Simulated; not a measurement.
Ti$_{9}$CO$_{20}$: geometry relaxation (part 1 of 4)

- system: Ti$_{9}$CO$_{20}$ (defect cell, 30 atoms in the cell)
- method: DFT PBE, scalar-relativistic, plane waves, PAW, no spin polarisation

The structure derives from a Materials Project entry. It belongs to a series of runs on one base structure; here: C_Ti, charge +0, atoms relaxed at the host's cell.

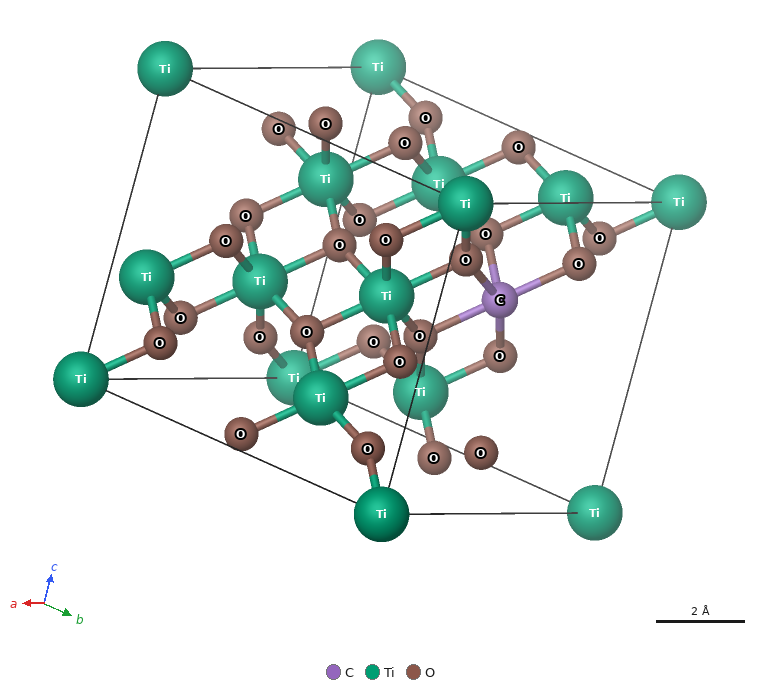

*The starting structure (ball-and-stick view of the cell of the calculation, seen at an oblique angle).*

**The input**
```yaml
crystal:
  lattice:
    - [-1.8995999942, -5.6987999826, 4.8488731938]
    - [-5.6987999826, 1.8995999942, -4.8488731938]
    - [5.6987999826, -1.8995999942, -4.8488731938]
  atoms:
    - { symbol: C, position: [0.4, 0.8, 0.6] }
    - { symbol: Ti, position: [0.0, 0.0, 0.0] }
    - { symbol: Ti, position: [0.2, 0.4, 0.8] }
    - { symbol: Ti, position: [0.8, 0.6, 0.2] }
    - { symbol: Ti, position: [0.6, 0.2, 0.4] }
    - { symbol: Ti, position: [0.5, 0.25, 0.75] }
    - { symbol: Ti, position: [0.1, 0.45, 0.15] }
    - { symbol: Ti, position: [0.3, 0.85, 0.95] }
    - { symbol: Ti, position: [0.9, 0.05, 0.35] }
    - { symbol: Ti, position: [0.7, 0.65, 0.55] }
    - { symbol: O, position: [0.5, 0.0435185418, 0.5435185418] }
    - { symbol: O, position: [0.1, 0.2435185418, 0.9435185418] }
    - { symbol: O, position: [0.3, 0.6435185418, 0.7435185418] }
    - { symbol: O, position: [0.9, 0.8435185418, 0.1435185418] }
    - { symbol: O, position: [0.7, 0.4435185418, 0.3435185418] }
    - { symbol: O, position: [0.4, 0.5935185418, 0.3935185418] }
    - { symbol: O, position: [1.0, 0.7935185418, 0.7935185418] }
    - { symbol: O, position: [0.2, 0.1935185418, 0.5935185418] }
    - { symbol: O, position: [0.8, 0.3935185418, 0.9935185418] }
    - { symbol: O, position: [0.6, 0.9935185418, 0.1935185418] }
    - { symbol: O, position: [0.5, 0.4564814582, 0.9564814582] }
    - { symbol: O, position: [0.1, 0.6564814582, 0.3564814582] }
    - { symbol: O, position: [0.3, 0.0564814582, 0.1564814582] }
    - { symbol: O, position: [0.9, 0.2564814582, 0.5564814582] }
    - { symbol: O, position: [0.7, 0.8564814582, 0.7564814582] }
    - { symbol: O, position: [0.4, 0.0064814582, 0.8064814582] }
    - { symbol: O, position: [1.0, 0.2064814582, 0.2064814582] }
    - { symbol: O, position: [0.2, 0.6064814582, 0.0064814582] }
    - { symbol: O, position: [0.8, 0.8064814582, 0.4064814582] }
    - { symbol: O, position: [0.6, 0.4064814582, 0.6064814582] }
  host:
    lattice:
      - [-1.8995999942, 1.8995999942, 4.8488731938]
      - [1.8995999942, -1.8995999942, 4.8488731938]
      - [1.8995999942, 1.8995999942, -4.8488731938]
    atoms:
      - { symbol: Ti, position: [0.0, 0.0, 0.0] }
      - { symbol: Ti, position: [0.75, 0.25, 0.5] }
      - { symbol: O, position: [0.9564814582, 0.4564814582, 0.5] }
      - { symbol: O, position: [0.2064814582, 0.2064814582, 0.0] }
      - { symbol: O, position: [0.5435185418, 0.0435185418, 0.5] }
      - { symbol: O, position: [0.7935185418, 0.7935185418, 0.0] }
basis:
  ecutwfc: 420
  xc_grid: 2
kpoints:
  mp_grid: { grid: [2, 2, 2], shift: [0.5, 0.5, 0.5] }
hamiltonian:
  xc: pbe
scf:
  occupations: { method: gaussian, width: 0.02 }
output:
  forces: true
  stress: false
  eigenvalues: true
  charged_corrections: { defect_position: [0.4, 0.8, 0.6] }
  write_density: true
  write_potential: true
  elf: true
  volumetric_format: npy
relax:
  adjacent_minimum: "off"
  f_tol: 0.03
  max_steps: 40
```

Machine: 8 threads of Arm Neoverse V2, 24 GiB of memory available, shared host.

Launch command:
```bash
dft run input.yaml --threads 8 --pin off --max-ram 16384MiB --backend cpu --events-out ev --progress --plain --runs-dir out
```

**Log**
```
Engine: dft, aarch64-unknown-linux-gnu
Pseudopotentials: kind: paw
Pseudopotential: C, paw, valence charge 4, recommended cutoff 420 eV (normal), C.paw
Pseudopotential: Ti, paw, valence charge 12, recommended cutoff 420 eV (normal), Ti.paw
Pseudopotential: O, paw, valence charge 6, recommended cutoff 420 eV (normal), O.paw
Functional definition: PBE
  parameter kappa = 0.804
  parameter beta = 0.06672455060314922
  exchange = pbe_x(kappa = kappa, mu = beta*pi^2/3)
  correlation = pbe_c(beta = beta)
Crystal: 30 atoms, lattice volume = 349.941 Å³
Basis set: ecut = 420 eV, 6805 PW (Γ), exchange–correlation on 108×108×108 points (8 copies of the dense FFT grid, shifted against one another)
Bands: 146, of which v1, the nominal top of the filled ones, is band 116 counted from 1 (115 counted from 0)
Symmetry: 4 space group operations
Space group: I-4 (ITA 82), of the structure as read, at distance tolerance 7.0e-5 Å
k-points: 3 of 8 (time reversal used)
Non-local potential: C, projectors of the file, l = 0: 2, l = 1: 2, l = 2: 1
Non-local potential: Ti, projectors of the file, l = 0: 3, l = 1: 2, l = 2: 3, l = 3: 1
Non-local potential: O, projectors of the file, l = 0: 2, l = 1: 2, l = 2: 1
PAW form: soft (Blöchl's): semilocal exchange-correlation on the pseudo side does not see the compensation charge
PAW one-centre angular grid: C, 110 points (default); XC on 64 Gauss nodes
PAW one-centre angular grid: Ti, 590 points (default); XC on 64 Gauss nodes
PAW one-centre angular grid: O, 110 points (default); XC on 64 Gauss nodes
Initial density: superposition of atomic densities (neutral atoms: chi_scale 0, normalization atom), corrected by the library's trained network
Initial wavefunctions: pseudopotential atomic-orbital guess
Functional: x = pbe(κ = 0.804, μ = 0.2195149727645171), c = pbe(β = 0.06672455060314922)
SCF iter   1: F=—  HF=-34123.617551 eV  |F-HF|=—  |Δ(HF+E_count)|=         —  Δρ=9.52e-3  dr2=5.07e-1  ethr=1.77e-3  ⟨swp⟩=4.0  Hψ=1544  notcnv=0  defer=34
preconditioner: auto → Resta (q_TF=auto, 2.548 Å⁻¹)  ε∞=8.0  [insulator: Δε(μ)=0.950 eV  Ē_g=9.510 eV  σ=0.020 eV  W_gap=1.00  n_scr=86 (ndim 8)  ℏωp=25.1 eV  f_vac=0.109  D(μ)=0.00/eV (n_scr^D=0)  ε∞_Penn≈8.0]
SCF iter   2: F=—  HF=-34123.539967 eV  |F-HF|=—  |Δ(HF+E_count)|=   7.76e-2  Δρ=4.96e-3  dr2=5.77e-2  ethr=2.19e-4  ⟨swp⟩=2.0  Hψ=535  notcnv=0  defer=71
SCF iter   3: F=—  HF=-34123.534176 eV  |F-HF|=—  |Δ(HF+E_count)|=   5.79e-3  Δρ=2.88e-3  dr2=2.78e-2  ethr=2.49e-5  ⟨swp⟩=2.0  Hψ=592  notcnv=0  defer=71
SCF iter   4: F=—  HF=-34123.530612 eV  |F-HF|=—  |Δ(HF+E_count)|=   3.56e-3  Δρ=1.31e-3  dr2=6.54e-3  ethr=1.20e-5  ⟨swp⟩=2.0  Hψ=596  notcnv=0  defer=71
SCF iter   5: F=—  HF=-34123.529422 eV  |F-HF|=—  |Δ(HF+E_count)|=   1.19e-3  Δρ=5.18e-4  dr2=9.68e-4  ethr=2.82e-6  ⟨swp⟩=2.0  Hψ=627  notcnv=0  defer=71
SCF iter   6: F=—  HF=-34123.529369 eV  |F-HF|=—  |Δ(HF+E_count)|=   5.30e-5  Δρ=2.65e-4  dr2=2.19e-4  ethr=4.17e-7  ⟨swp⟩=2.0  Hψ=551  notcnv=0  defer=71
SCF iter   7: F=—  HF=-34123.529422 eV  |F-HF|=—  |Δ(HF+E_count)|=   5.28e-5  Δρ=8.75e-5  dr2=2.93e-5  ethr=9.46e-8  ⟨swp⟩=2.0  Hψ=544  notcnv=0  defer=71
SCF iter   8: F=-34123.529427 eV  HF=-34123.529429 eV  |F-HF|=1.46e-6  |Δ(HF+E_count)|=   6.75e-6  Δρ=4.75e-5  dr2=8.32e-6  ethr=9.70e-9  ⟨swp⟩=15.3  Hψ=3918  notcnv=0
SCF 1 converged in 8 iterations: F = -34123.529427 eV  dr2 = 8.32e-6
  greatest PAW one-centre occupation: 0.999 electrons in one spin orbital (limit 2), on the Ti atom at site 8 (counted from 0), in its partial waves of l = 0
relax step   1: F+E_penalty+E_count = -34123.52942728 eV  Δ(F+E_penalty+E_count) = +0.000e0 eV  max|allowed force component| = 1.904e0 eV/Å  Δτ_max = 0.0000 Å  (8 SCF iters, dr2 threshold 2.25e-5 eV, accepted)
Initial density: handed on by an earlier stage of this run
Initial wavefunctions: those handed on with the density
iter 1 solved again at ethr=1.02e-4 eV; its pass at ethr=3.10e-3 eV (dr2=2.38e-1 eV) is discarded
SCF iter   1: F=—  HF=-34124.520607 eV  |F-HF|=—  |Δ(HF+E_count)|=         —  Δρ=1.43e-2  dr2=2.38e-1  ethr=1.02e-4  ⟨swp⟩=2.0  Hψ=1307  notcnv=0  defer=76
preconditioner: auto → Resta (q_TF=auto, 2.548 Å⁻¹)  ε∞=7.9  [insulator: Δε(μ)=1.466 eV  Ē_g=9.546 eV  σ=0.020 eV  W_gap=1.00  n_scr=86 (ndim 8)  ℏωp=25.1 eV  f_vac=0.109  D(μ)=0.00/eV (n_scr^D=0)  ε∞_Penn≈7.9]
SCF iter   2: F=—  HF=-34124.508171 eV  |F-HF|=—  |Δ(HF+E_count)|=   1.24e-2  Δρ=6.94e-3  dr2=5.72e-2  ethr=1.02e-4  ⟨swp⟩=2.0  Hψ=616  notcnv=0  defer=76
SCF iter   3: F=—  HF=-34124.509391 eV  |F-HF|=—  |Δ(HF+E_count)|=   1.22e-3  Δρ=3.70e-3  dr2=1.65e-2  ethr=2.47e-5  ⟨swp⟩=2.0  Hψ=637  notcnv=0  defer=76
SCF iter   4: F=—  HF=-34124.511610 eV  |F-HF|=—  |Δ(HF+E_count)|=   2.22e-3  Δρ=8.88e-4  dr2=2.24e-3  ethr=7.11e-6  ⟨swp⟩=2.0  Hψ=616  notcnv=0  defer=76
SCF iter   5: F=—  HF=-34124.511494 eV  |F-HF|=—  |Δ(HF+E_count)|=   1.17e-4  Δρ=4.30e-4  dr2=5.01e-4  ethr=9.66e-7  ⟨swp⟩=2.0  Hψ=542  notcnv=0  defer=76
SCF iter   6: F=—  HF=-34124.511585 eV  |F-HF|=—  |Δ(HF+E_count)|=   9.09e-5  Δρ=1.70e-4  dr2=1.31e-4  ethr=2.16e-7  ⟨swp⟩=2.0  Hψ=536  notcnv=0  defer=76
SCF iter   7: F=-34124.511601 eV  HF=-34124.511596 eV  |F-HF|=4.25e-6  |Δ(HF+E_count)|=   1.19e-5  Δρ=6.00e-5  dr2=1.44e-5  ethr=4.31e-8  ⟨swp⟩=15.0  Hψ=3663  notcnv=0
SCF 2 converged in 7 iterations: F = -34124.511601 eV  dr2 = 1.44e-5
[... from here on the iterations of each SCF are left out, up to the last one ...]
relax step   2: F+E_penalty+E_count = -34124.51160067 eV  Δ(F+E_penalty+E_count) = -9.822e-1 eV  max|allowed force component| = 1.708e0 eV/Å  Δτ_max = 0.1335 Å  (7 SCF iters, dr2 threshold 1.00e-4 eV, accepted)
preconditioner: auto → Resta (q_TF=auto, 2.548 Å⁻¹)  ε∞=7.9  [insulator: Δε(μ)=2.209 eV  Ē_g=9.555 eV  σ=0.020 eV  W_gap=1.00  n_scr=86 (ndim 8)  ℏωp=25.1 eV  f_vac=0.110  D(μ)=0.00/eV (n_scr^D=0)  ε∞_Penn≈7.9]
SCF 3 converged in 7 iterations: F = -34125.229216 eV  dr2 = 3.58e-5
relax step   3: F+E_penalty+E_count = -34125.22921589 eV  Δ(F+E_penalty+E_count) = -7.176e-1 eV  max|allowed force component| = 5.895e-1 eV/Å  Δτ_max = 0.1949 Å  (7 SCF iters, dr2 threshold 1.00e-4 eV, accepted)
preconditioner: auto → Resta (q_TF=auto, 2.548 Å⁻¹)  ε∞=7.8  [insulator: Δε(μ)=2.151 eV  Ē_g=9.603 eV  σ=0.020 eV  W_gap=1.00  n_scr=86 (ndim 8)  ℏωp=25.1 eV  f_vac=0.111  D(μ)=0.00/eV (n_scr^D=0)  ε∞_Penn≈7.8]
SCF 4 converged in 8 iterations: F = -34125.515928 eV  dr2 = 8.51e-6
relax step   4: F+E_penalty+E_count = -34125.51592799 eV  Δ(F+E_penalty+E_count) = -2.867e-1 eV  max|allowed force component| = 1.138e0 eV/Å  Δτ_max = 0.1795 Å  (8 SCF iters, dr2 threshold 4.14e-5 eV, accepted)
preconditioner: auto → Resta (q_TF=auto, 2.548 Å⁻¹)  ε∞=7.7  [insulator: Δε(μ)=2.239 eV  Ē_g=9.684 eV  σ=0.020 eV  W_gap=1.00  n_scr=86 (ndim 8)  ℏωp=25.1 eV  f_vac=0.112  D(μ)=0.00/eV (n_scr^D=0)  ε∞_Penn≈7.7]
SCF 5 converged in 7 iterations: F = -34125.961082 eV  dr2 = 3.85e-5
relax step   5: F+E_penalty+E_count = -34125.96108218 eV  Δ(F+E_penalty+E_count) = -4.452e-1 eV  max|allowed force component| = 1.434e0 eV/Å  Δτ_max = 0.1241 Å  (7 SCF iters, dr2 threshold 1.00e-4 eV, accepted)
preconditioner: auto → Resta (q_TF=auto, 2.548 Å⁻¹)  ε∞=7.6  [insulator: Δε(μ)=2.313 eV  Ē_g=9.787 eV  σ=0.020 eV  W_gap=1.00  n_scr=86 (ndim 8)  ℏωp=25.1 eV  f_vac=0.113  D(μ)=0.00/eV (n_scr^D=0)  ε∞_Penn≈7.6]
SCF 6 converged in 7 iterations: F = -34126.667863 eV  dr2 = 3.76e-5
relax step   6: F+E_penalty+E_count = -34126.66786333 eV  Δ(F+E_penalty+E_count) = -7.068e-1 eV  max|allowed force component| = 1.499e0 eV/Å  Δτ_max = 0.0839 Å  (7 SCF iters, dr2 threshold 1.00e-4 eV, accepted)
preconditioner: auto → Resta (q_TF=auto, 2.548 Å⁻¹)  ε∞=7.2  [insulator: Δε(μ)=2.589 eV  Ē_g=10.121 eV  σ=0.020 eV  W_gap=1.00  n_scr=86 (ndim 8)  ℏωp=25.1 eV  f_vac=0.118  D(μ)=0.00/eV (n_scr^D=0)  ε∞_Penn≈7.2]
SCF 7 converged in 8 iterations: F = -34128.152677 eV  dr2 = 1.64e-5
relax step   7: F+E_penalty+E_count = -34128.15267729 eV  Δ(F+E_penalty+E_count) = -1.485e0 eV  max|allowed force component| = 1.254e0 eV/Å  Δτ_max = 0.1949 Å  (8 SCF iters, dr2 threshold 1.00e-4 eV, accepted)
preconditioner: auto → Resta (q_TF=auto, 2.548 Å⁻¹)  ε∞=6.8  [insulator: Δε(μ)=2.784 eV  Ē_g=10.407 eV  σ=0.020 eV  W_gap=1.00  n_scr=86 (ndim 8)  ℏωp=25.1 eV  f_vac=0.121  D(μ)=0.00/eV (n_scr^D=0)  ε∞_Penn≈6.8]
SCF 8 converged in 9 iterations: F = -34129.026755 eV  dr2 = 3.15e-6
relax step   8: F+E_penalty+E_count = -34129.02675467 eV  Δ(F+E_penalty+E_count) = -8.741e-1 eV  max|allowed force component| = 1.046e0 eV/Å  Δτ_max = 0.2000 Å  (9 SCF iters, dr2 threshold 1.00e-4 eV, accepted)
preconditioner: auto → Resta (q_TF=auto, 2.548 Å⁻¹)  ε∞=6.9  [insulator: Δε(μ)=2.803 eV  Ē_g=10.319 eV  σ=0.020 eV  W_gap=1.00  n_scr=86 (ndim 8)  ℏωp=25.1 eV  f_vac=0.119  D(μ)=0.00/eV (n_scr^D=0)  ε∞_Penn≈6.9]
SCF 9 converged in 7 iterations: F = -34129.107681 eV  dr2 = 3.20e-5
relax step   9: F+E_penalty+E_count = -34129.10768074 eV  Δ(F+E_penalty+E_count) = -8.093e-2 eV  max|allowed force component| = 3.819e0 eV/Å  Δτ_max = 0.0618 Å  (7 SCF iters, dr2 threshold 1.00e-4 eV, accepted)
preconditioner: auto → Resta (q_TF=auto, 2.548 Å⁻¹)  ε∞=6.8  [insulator: Δε(μ)=2.676 eV  Ē_g=10.381 eV  σ=0.020 eV  W_gap=1.00  n_scr=86 (ndim 8)  ℏωp=25.1 eV  f_vac=0.110  D(μ)=0.00/eV (n_scr^D=0)  ε∞_Penn≈6.8]
SCF 10 converged in 8 iterations: F = -34129.348599 eV  dr2 = 7.06e-6
relax step  10: F+E_penalty+E_count = -34129.34859858 eV  Δ(F+E_penalty+E_count) = -2.409e-1 eV  max|allowed force component| = 1.444e0 eV/Å  Δτ_max = 0.2000 Å  (8 SCF iters, dr2 threshold 1.00e-4 eV, accepted)
preconditioner: auto → Resta (q_TF=auto, 2.548 Å⁻¹)  ε∞=6.8  [insulator: Δε(μ)=2.726 eV  Ē_g=10.436 eV  σ=0.020 eV  W_gap=1.00  n_scr=86 (ndim 8)  ℏωp=25.1 eV  f_vac=0.115  D(μ)=0.00/eV (n_scr^D=0)  ε∞_Penn≈6.8]
SCF 11 converged in 8 iterations: F = -34129.172217 eV  dr2 = 1.70e-5
relax step  11: F+E_penalty+E_count = -34129.17221685 eV  Δ(F+E_penalty+E_count) = +1.764e-1 eV  max|allowed force component| = 1.176e0 eV/Å  Δτ_max = 0.1952 Å  (8 SCF iters, dr2 threshold 1.00e-4 eV, rejected (line search))
preconditioner: auto → Resta (q_TF=auto, 2.548 Å⁻¹)  ε∞=6.8  [insulator: Δε(μ)=2.649 eV  Ē_g=10.450 eV  σ=0.020 eV  W_gap=1.00  n_scr=86 (ndim 8)  ℏωp=25.1 eV  f_vac=0.113  D(μ)=0.00/eV (n_scr^D=0)  ε∞_Penn≈6.8]
SCF 12 converged in 11 iterations: F = -34129.559103 eV  dr2 = 3.84e-8
relax step  12: F+E_penalty+E_count = -34129.55910254 eV  Δ(F+E_penalty+E_count) = -2.105e-1 eV  max|allowed force component| = 1.371e-1 eV/Å  Δτ_max = 0.0951 Å  (11 SCF iters, accepted)
preconditioner: auto → Resta (q_TF=auto, 2.548 Å⁻¹)  ε∞=6.8  [insulator: Δε(μ)=2.670 eV  Ē_g=10.450 eV  σ=0.020 eV  W_gap=1.00  n_scr=86 (ndim 8)  ℏωp=25.1 eV  f_vac=0.108  D(μ)=0.00/eV (n_scr^D=0)  ε∞_Penn≈6.8]
SCF 13 converged in 9 iterations: F = -34129.630945 eV  dr2 = 3.50e-7
relax step  13: F+E_penalty+E_count = -34129.63094517 eV  Δ(F+E_penalty+E_count) = -7.184e-2 eV  max|allowed force component| = 1.250e-1 eV/Å  Δτ_max = 0.1000 Å  (9 SCF iters, dr2 threshold 1.17e-6 eV, accepted)
preconditioner: auto → Resta (q_TF=auto, 2.548 Å⁻¹)  ε∞=6.8  [insulator: Δε(μ)=2.721 eV  Ē_g=10.462 eV  σ=0.020 eV  W_gap=1.00  n_scr=86 (ndim 8)  ℏωp=25.1 eV  f_vac=0.101  D(μ)=0.00/eV (n_scr^D=0)  ε∞_Penn≈6.8]
SCF 14 converged in 10 iterations: F = -34129.686761 eV  dr2 = 1.77e-7
relax step  14: F+E_penalty+E_count = -34129.68676138 eV  Δ(F+E_penalty+E_count) = -5.582e-2 eV  max|allowed force component| = 1.732e-1 eV/Å  Δτ_max = 0.1472 Å  (10 SCF iters, dr2 threshold 9.76e-7 eV, accepted)
preconditioner: auto → Resta (q_TF=auto, 2.548 Å⁻¹)  ε∞=6.7  [insulator: Δε(μ)=2.750 eV  Ē_g=10.480 eV  σ=0.020 eV  W_gap=1.00  n_scr=86 (ndim 8)  ℏωp=25.1 eV  f_vac=0.100  D(μ)=0.00/eV (n_scr^D=0)  ε∞_Penn≈6.7]
SCF 15 converged in 4 iterations: F = -34129.690663 eV  dr2 = 2.44e-5
relax step  15: F+E_penalty+E_count = -34129.69066319 eV  Δ(F+E_penalty+E_count) = -3.902e-3 eV  max|allowed force component| = 1.974e-1 eV/Å  Δτ_max = 0.0118 Å  (4 SCF iters, dr2 threshold 2.50e-5 eV, accepted)
preconditioner: auto → Resta (q_TF=auto, 2.548 Å⁻¹)  ε∞=6.7  [insulator: Δε(μ)=2.832 eV  Ē_g=10.492 eV  σ=0.020 eV  W_gap=1.00  n_scr=86 (ndim 8)  ℏωp=25.1 eV  f_vac=0.100  D(μ)=0.00/eV (n_scr^D=0)  ε∞_Penn≈6.7]
SCF 16 converged in 6 iterations: F = -34129.694301 eV  dr2 = 1.14e-5
relax step  16: F+E_penalty+E_count = -34129.69430080 eV  Δ(F+E_penalty+E_count) = -3.638e-3 eV  max|allowed force component| = 2.066e-1 eV/Å  Δτ_max = 0.0306 Å  (6 SCF iters, dr2 threshold 3.90e-5 eV, accepted)
preconditioner: auto → Resta (q_TF=auto, 2.548 Å⁻¹)  ε∞=6.7  [insulator: Δε(μ)=2.804 eV  Ē_g=10.494 eV  σ=0.020 eV  W_gap=1.00  n_scr=86 (ndim 8)  ℏωp=25.1 eV  f_vac=0.100  D(μ)=0.00/eV (n_scr^D=0)  ε∞_Penn≈6.7]
SCF 17 converged in 4 iterations: F = -34129.699240 eV  dr2 = 1.76e-5
relax step  17: F+E_penalty+E_count = -34129.69923968 eV  Δ(F+E_penalty+E_count) = -4.939e-3 eV  max|allowed force component| = 1.658e-2 eV/Å  Δτ_max = 0.0064 Å  (4 SCF iters, dr2 threshold 4.27e-5 eV, accepted)
iter 1 solved again at ethr=7.59e-9 eV; its pass at ethr=3.10e-3 eV (dr2=1.76e-5 eV) is discarded
SCF iter   1: F=—  HF=-34129.699248 eV  |F-HF|=—  |Δ(HF+E_count)|=         —  Δρ=6.27e-5  dr2=1.76e-5  ethr=7.59e-9  ⟨swp⟩=1.0  Hψ=1032  notcnv=0
preconditioner: auto → Resta (q_TF=auto, 2.548 Å⁻¹)  ε∞=6.7  [insulator: Δε(μ)=2.804 eV  Ē_g=10.491 eV  σ=0.020 eV  W_gap=1.00  n_scr=86 (ndim 8)  ℏωp=25.1 eV  f_vac=0.100  D(μ)=0.00/eV (n_scr^D=0)  ε∞_Penn≈6.7]
SCF iter   2: F=—  HF=-34129.699248 eV  |F-HF|=—  |Δ(HF+E_count)|=   2.10e-7  Δρ=3.72e-5  dr2=5.88e-6  ethr=7.59e-9  ⟨swp⟩=2.0  Hψ=711  notcnv=0
SCF iter   3: F=—  HF=-34129.699248 eV  |F-HF|=—  |Δ(HF+E_count)|=   1.79e-7  Δρ=2.10e-5  dr2=2.56e-6  ethr=2.54e-9  ⟨swp⟩=2.0  Hψ=563  notcnv=0
SCF iter   4: F=—  HF=-34129.699249 eV  |F-HF|=—  |Δ(HF+E_count)|=   6.38e-7  Δρ=1.15e-5  dr2=5.49e-7  ethr=1.10e-9  ⟨swp⟩=2.0  Hψ=544  notcnv=0
SCF iter   5: F=-34129.699249 eV  HF=-34129.699249 eV  |F-HF|=1.20e-8  |Δ(HF+E_count)|=   7.71e-9  Δρ=3.06e-6  dr2=3.48e-8  ethr=4.31e-11  ⟨swp⟩=7.0  Hψ=2891  notcnv=0
SCF 18 converged in 5 iterations: F = -34129.699249 eV  dr2 = 3.48e-8
relax step  18: F+E_penalty+E_count = -34129.69924860 eV  Δ(F+E_penalty+E_count) = -8.920e-6 eV  max|allowed force component| = 1.624e-2 eV/Å  Δτ_max = 0.0000 Å  (5 SCF iters, accepted)
```

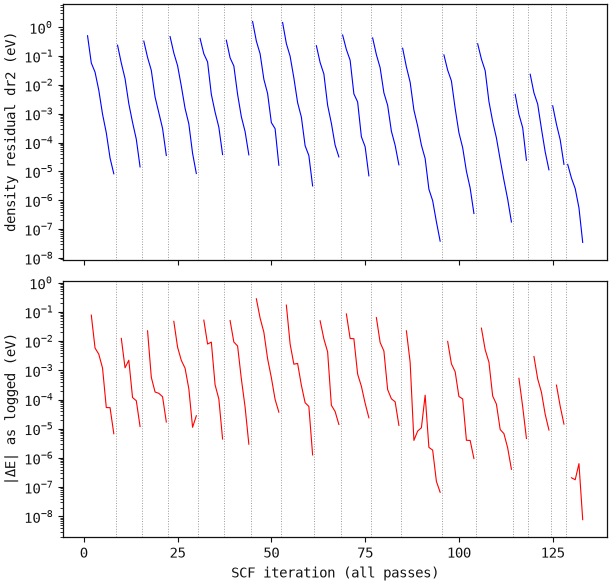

*Convergence of the self-consistent field: density residual dr2 and size of the energy change against the SCF iteration. The dotted lines part the SCF passes of the relaxation: geometry steps, rejected trials and re-solves on a re-selected basis.*

The 18 passes take 4 to 11 iterations each, 133 in all.

Cost: the PBE relaxation behind this (30 atoms in its input) took 72 s on 8 threads of Arm Neoverse V2. The machine was shared, and the program was a development build.
